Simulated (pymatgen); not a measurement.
# How thermal motion changes the powder pattern of MnHgC₄N₄S₄

MnHgC₄N₄S₄, tetragonal, space group I4̄ (No. 82), with a = 11.423 Å and c = 4.602 Å (computed by DFT). The lines were computed for Cu Kα radiation (1.5418 Å) by kinematic theory, once with the atoms at rest and then with B factors that average 1.66 Å², 3.31 Å² and 6.62 Å². Each pattern is scaled to its strongest line; the right panel compares each line with its height for atoms at rest, relative to the line at the lowest angle.

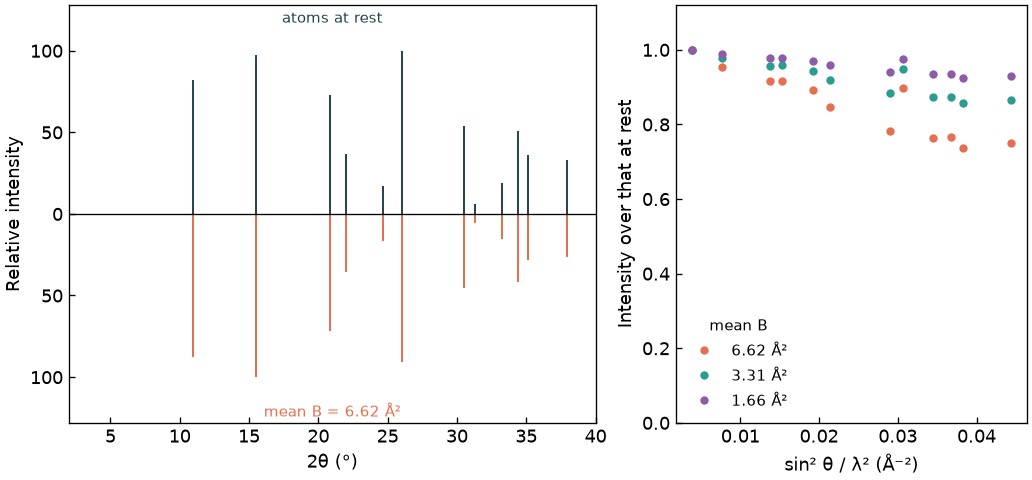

Thermal motion leaves every line where it is and weakens it by exp(−2B sin² θ/λ²), the more the higher the angle. (411) at 37.91°, the line at the highest angle that all runs share, keeps 75 % of its intensity when B averages 6.62 Å², measured against (110) at 10.95°. The formula with that mean B gives 58 %. The difference comes from the atoms' unlike B factors, which weigh differently in each line. The run says nothing on whether this crystal structure is the stable one.

Measured cost of the runs behind these results (pymatgen, X-ray powder pattern, MnHgC4S4N4): 4 runs, 3.4 to 5 s each, on 1 thread of Intel Xeon Platinum 8375C at 2.90GHz (Ice Lake), shared host.
